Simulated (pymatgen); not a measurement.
# X-ray and neutron powder patterns of Li₉Ge₄

Li₉Ge₄ (space group Cmcm, No. 63), with a = 4.490 Å, b = 7.870 Å and c = 24.440 Å. The two patterns below are simulations from the same structure, for X-rays of 0.1789 Å and neutrons of 1.494 Å (without magnetic scattering). The axis Q = 4π sin θ/λ doesn’t depend on the wavelength, so lines of the same planes stand at the same place.

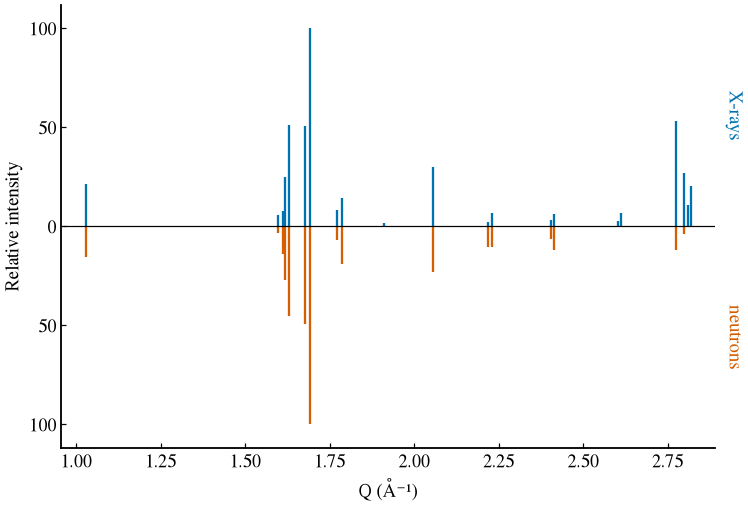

(112), at d = 3.715 Å, is the strongest line with both in the range shown. (130) goes from 53 % with X-rays to 12 % with neutrons. X-rays scatter from electrons, so Ge with 32 of them outweighs Li with 3, and the atoms' scattering falls off towards high Q. Neutrons scatter from nuclei, without such a fall-off, and with scattering lengths that have nothing to do with the number of electrons: 8.2 fm for Ge and −1.9 fm for Li. The negative sign of Li means a phase opposite to that of the other nuclei. The X-ray pattern was computed with B factors of 0.7 to 1.2 Å², the neutron pattern with the atoms at rest. Both patterns are scaled to their strongest line in the range shown, and some weak lines are left out.

Wall times of the underlying runs (pymatgen, Li9Ge4), all on 1 thread of Arm Neoverse N1, shared host:

| run | wall time |
| --- | --- |
| X-ray powder pattern | 2 s |
| neutron powder pattern | 2.1 s |
